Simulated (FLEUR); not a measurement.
## TiC: 5 runs along one coordinate

System: TiC (Fm-3m, 2 atoms in the cell).
Method: Kohn-Sham DFT of a periodic cell, r2SCAN, all-electron, no spin polarisation (FLEUR MaX-R8.1 (later development tree)).

The 5 runs differ only in the geometry, by an even scaling of the cell at fixed fractional positions. The structure derives from a Materials Project entry.

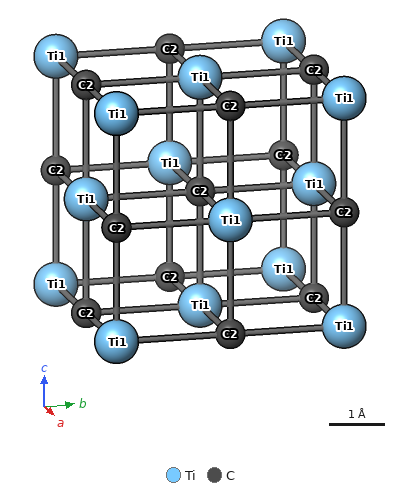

Figure 1. The structure of run 3 (ball-and-stick view of the cell 4 times as large as that of the calculation, set on its symmetry axes, seen slightly off an axis; atoms are numbered from 1 in the order of the input).

**Input of run 3**
```
<?xml version="1.0" encoding="UTF-8" standalone="no"?>
<fleurInput fleurInputVersion="0.39">
   <comment>
      TiC                                                                                                 
   </comment>
   <calculationSetup>
      <cutoffs Kmax="4.71" Gmax="14.6" GmaxXC="14.6" numbands="0"/>
      <scfLoop itmax="80" minDistance="0.0001" maxIterBroyd="30" imix="Anderson" alpha="0.05" precondParam="0.0" spinf="2.0" sdNocoIR="T"/>
      <coreElectrons ctail="F" frcor="F" kcrel="0" coretail_lmax="0"/>
      <xcFunctional name="LibXC" relativisticCorrections="F">
         <LibXCName exchange="mgga_x_r2scan" correlation="mgga_c_r2scan"/>
         <AuxGGA exchange="117" correlation="130"/>
      </xcFunctional>
      <magnetism jspins="1"/>
      <soc l_soc="F" theta="0.0" phi="0.0" spav="F"/>
      <expertModes spex="0" secvar="F"/>
      <geometryOptimization l_f="F" forcealpha="1.0" forcemix="BFGS" epsdisp="0.00001" epsforce="0.00001"/>
      <ldaU l_linMix="F" mixParam="0.05" spinf="1.0"/>
   </calculationSetup>
   <cell>
      <bzIntegration valenceElectrons="16.0" mode="hist" fermiSmearingEnergy="0.00183747">
         <kPointListSelection listName="default-1"/>
         <!-- k-points included here -->
         <xi:include xmlns:xi="http://www.w3.org/2001/XInclude" href="kpts.xml"> </xi:include>
      </bzIntegration>
      <!-- symmetry operations included here -->
      <xi:include xmlns:xi="http://www.w3.org/2001/XInclude" href="sym.xml"> </xi:include>
      <bulkLattice scale="1.0000000000">
         <bravaisMatrix>
            <row-1>    0.0000000000000000     4.0926154774783940     4.0926154774783940</row-1>
            <row-2>    4.0926154774783940     0.0000000000000000     4.0926154774783940</row-2>
            <row-3>    4.0926154774783940     4.0926154774783940     0.0000000000000000</row-3>
         </bravaisMatrix>
      </bulkLattice>
   </cell>
   <atomSpecies>
      <species name="Titanium (Ti)" element="Ti" atomicNumber="22">
         <mtSphere radius="2.08" gridPoints="711" logIncrement="0.017"/>
         <atomicCutoffs lmax="9" lnonsphr="9"/>
         <electronConfig flipSpins="F">
            <coreConfig>(1s1/2) (2s1/2) (2p1/2) (2p3/2)</coreConfig>
            <valenceConfig>(3s1/2) (3p1/2) (3p3/2) (4s1/2) (3d3/2) (3d5/2)</valenceConfig>
            <stateOccupation state="(3d3/2)" spinUp="0.400000" spinDown="0.400000"/>
            <stateOccupation state="(3d5/2)" spinUp="0.600000" spinDown="0.600000"/>
         </electronConfig>
         <energyParameters s="4" p="4" d="3" f="4"/>
         <lo type="SCLO" l="0" n="3" eDeriv="0"/>
         <lo type="SCLO" l="1" n="3" eDeriv="0"/>
         <lo type="SCLO" l="1" n="3" eDeriv="1"/>
         <lo type="SCLO" l="2" n="3" eDeriv="2"/>
         <lo type="SCLO" l="3" n="4" eDeriv="2"/>
      </species>
      <species name="Carbon (C)" element="C" atomicNumber="6">
         <mtSphere radius="1.59" gridPoints="543" logIncrement="0.019"/>
         <atomicCutoffs lmax="8" lnonsphr="8"/>
         <electronConfig flipSpins="F">
            <coreConfig>(1s1/2)</coreConfig>
            <valenceConfig>(2s1/2) (2p1/2) (2p3/2)</valenceConfig>
            <stateOccupation state="(2p1/2)" spinUp="0.333333" spinDown="0.333333"/>
            <stateOccupation state="(2p3/2)" spinUp="0.666667" spinDown="0.666667"/>
         </electronConfig>
         <energyParameters s="2" p="2" d="3" f="4"/>
         <lo type="SCLO" l="0" n="2" eDeriv="2"/>
         <lo type="SCLO" l="1" n="2" eDeriv="2"/>
         <lo type="SCLO" l="2" n="3" eDeriv="2"/>
      </species>
   </atomSpecies>
   <atomGroups>
      <atomGroup species="Titanium (Ti)">
         <relPos label="                   1">.0000000000 .0000000000 .0000000000</relPos>
         <force calculate="T" relaxXYZ="TTT"/>
      </atomGroup>
      <atomGroup species="Carbon (C)">
         <relPos label="                   2">1.000/2.000 1.000/2.000 1.000/2.000</relPos>
         <force calculate="T" relaxXYZ="TTT"/>
      </atomGroup>
   </atomGroups>
   <output dos="F" band="F" slice="F">
      <checks vchk="F" cdinf="F"/>
      <bandDOS minEnergy="-.5*Htr" maxEnergy="0.5*Htr" sigma="0.015" storeEVData="T"/>
      <vacuumDOS vacdos="F" integ="F" star="F" nstars="0" locx1="0.0" locy1="0.0" locx2="0.0" locy2="0.0" nstm="0" tworkf="0.0"/>
      <unfoldingBand unfoldBand="F" supercellX="1" supercellY="1" supercellZ="1"/>
      <plotting iplot="0" polar="F">
         <plot TwoD="T" vec1="  1.0  0.0  0.0" vec2="  0.0  1.0  0.0" vec3="  0.0  0.0  1.0" zero="  0.0  0.0  0.0" file="plot"/>
      </plotting>
      <chargeDensitySlicing numkpt="0" minEigenval="0.0" maxEigenval="0.0" nnne="0" pallst="F"/>
      <specialOutput eonly="F"/>
      <moessbauerParams electricFieldGradient="T" isomerShift="T" coreHyperfine="T" valenceHyperfine="T"/>
      <magneticCircularDichroism mcd="F" energyLo="-10.0" energyUp="0.0"/>
   </output>
  <!-- We include the file relax.xml here to enable relaxations (see documentation) -->
  <xi:include xmlns:xi="http://www.w3.org/2001/XInclude" href="relax.xml"> <xi:fallback/> </xi:include>
</fleurInput>
```

Command:
```bash
inpgen -f crystal.txt -profile fastHighL; fleur_MPI
```

Lattice vectors (Å) and fractional positions of run 3:
```
   0.000000    2.165719    2.165719
   2.165719    0.000000    2.165719
   2.165719    2.165719    0.000000
Ti  0.000000  0.000000  0.000000
C   0.500000  0.500000  0.500000
```

Run 2 has the same physical settings and fractional positions; its lattice vectors (Å) are:
```
   0.000000    2.136449    2.136449
   2.136449    0.000000    2.136449
   2.136449    2.136449    0.000000
```

**Results, with one run withheld**

```csv
run,volume per atom (Å³),"free energy per atom, from the lowest run given (meV)"
1,9.548,30.22
2,9.752,?
3,10.158,0.00
4,10.564,13.99
5,10.767,29.42
```

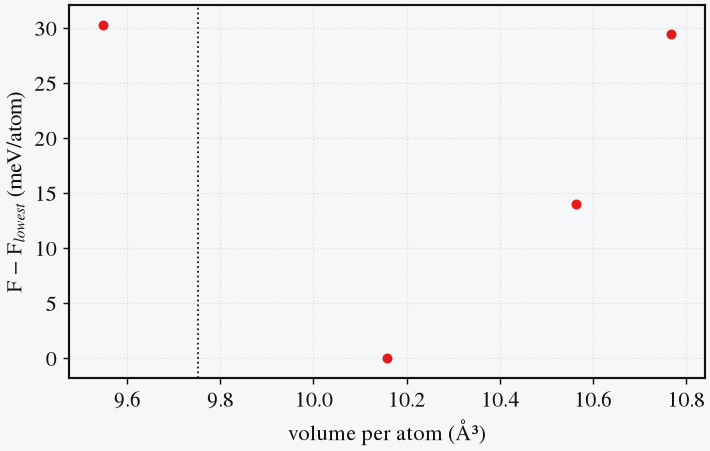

Figure 2. Free energy per atom of the runs given; the dotted line marks run 2.

What should run 2 give?

A quadratic polynomial in V^(−2/3) (the Birch–Murnaghan form), fitted to the 4 runs given, misses them by at most 0.03 meV per atom. With x = V^(−2/3) − 0.21205 Å⁻², it reads F = 0.8803 − 1250 x + 4.0864e+05 x² (meV per atom). At run 2 it gives 12.29 meV per atom, and the run itself gives 12.35. The fit has its minimum at 10.131 Å³ per atom, where V d²F/dV² gives 262 GPa: the bulk modulus at this level, since symmetry fixes the shape and the positions.

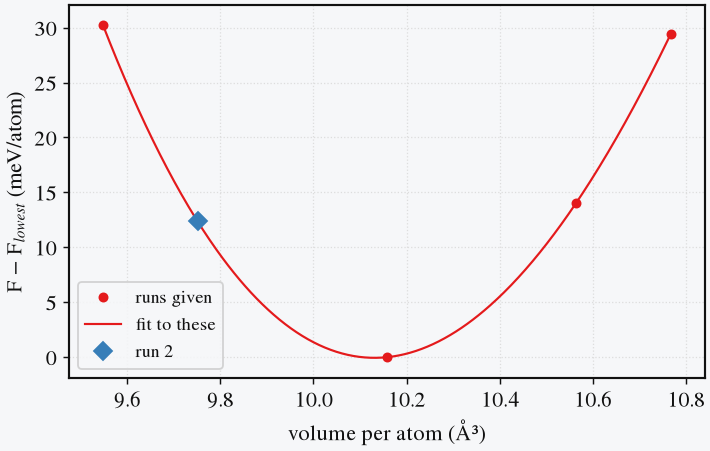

Figure 3. The fit and the withheld run.

**End of the output (run 2)**
```
[...]
The functional 'Perdew, Burke & Ernzerhof' is a correlation functional, it belongs to the 'GGA' family and is defined in the reference(s):
[1] J. P. Perdew, K. Burke, and M. Ernzerhof.,  Phys. Rev. Lett. 77, 3865 (1996)
[2] J. P. Perdew, K. Burke, and M. Ernzerhof.,  Phys. Rev. Lett. 78, 1396 (1997)
 Using same functional for VXC and EXC

 Iteration:    12   Distance:       0.00593341 me/bohr^3
The functional 'Hammer, Hansen, and Norskov' is an exchange functional, it belongs to the 'GGA' family and is defined in the reference(s):
[1] B. Hammer, L. B. Hansen, and J. K. Nørskov.,  Phys. Rev. B 59, 7413 (1999)
The functional 'Perdew, Burke & Ernzerhof' is a correlation functional, it belongs to the 'GGA' family and is defined in the reference(s):
[1] J. P. Perdew, K. Burke, and M. Ernzerhof.,  Phys. Rev. Lett. 77, 3865 (1996)
[2] J. P. Perdew, K. Burke, and M. Ernzerhof.,  Phys. Rev. Lett. 78, 1396 (1997)
 Using same functional for VXC and EXC

 Iteration:    13   Distance:       0.00047001 me/bohr^3
The functional 'Hammer, Hansen, and Norskov' is an exchange functional, it belongs to the 'GGA' family and is defined in the reference(s):
[1] B. Hammer, L. B. Hansen, and J. K. Nørskov.,  Phys. Rev. B 59, 7413 (1999)
The functional 'Perdew, Burke & Ernzerhof' is a correlation functional, it belongs to the 'GGA' family and is defined in the reference(s):
[1] J. P. Perdew, K. Burke, and M. Ernzerhof.,  Phys. Rev. Lett. 77, 3865 (1996)
[2] J. P. Perdew, K. Burke, and M. Ernzerhof.,  Phys. Rev. Lett. 78, 1396 (1997)
 Using same functional for VXC and EXC

 Iteration:    14   Distance:       0.00111068 me/bohr^3
The functional 'Hammer, Hansen, and Norskov' is an exchange functional, it belongs to the 'GGA' family and is defined in the reference(s):
[1] B. Hammer, L. B. Hansen, and J. K. Nørskov.,  Phys. Rev. B 59, 7413 (1999)
The functional 'Perdew, Burke & Ernzerhof' is a correlation functional, it belongs to the 'GGA' family and is defined in the reference(s):
[1] J. P. Perdew, K. Burke, and M. Ernzerhof.,  Phys. Rev. Lett. 77, 3865 (1996)
[2] J. P. Perdew, K. Burke, and M. Ernzerhof.,  Phys. Rev. Lett. 78, 1396 (1997)
 Using same functional for VXC and EXC

 Iteration:    15   Distance:       0.00005270 me/bohr^3

 ********************************************************************
 Run finished successfully
 Stop message:
   all done
 ********************************************************************
```

Time and hardware: 5 timed runs behind this (r2SCAN equation of state; inputs of 2 atoms) needed 48 to 57 s of wall time each (median 52 s), on one thread of Arm Neoverse N1. The hosts were shared with other jobs, which can slow a run.
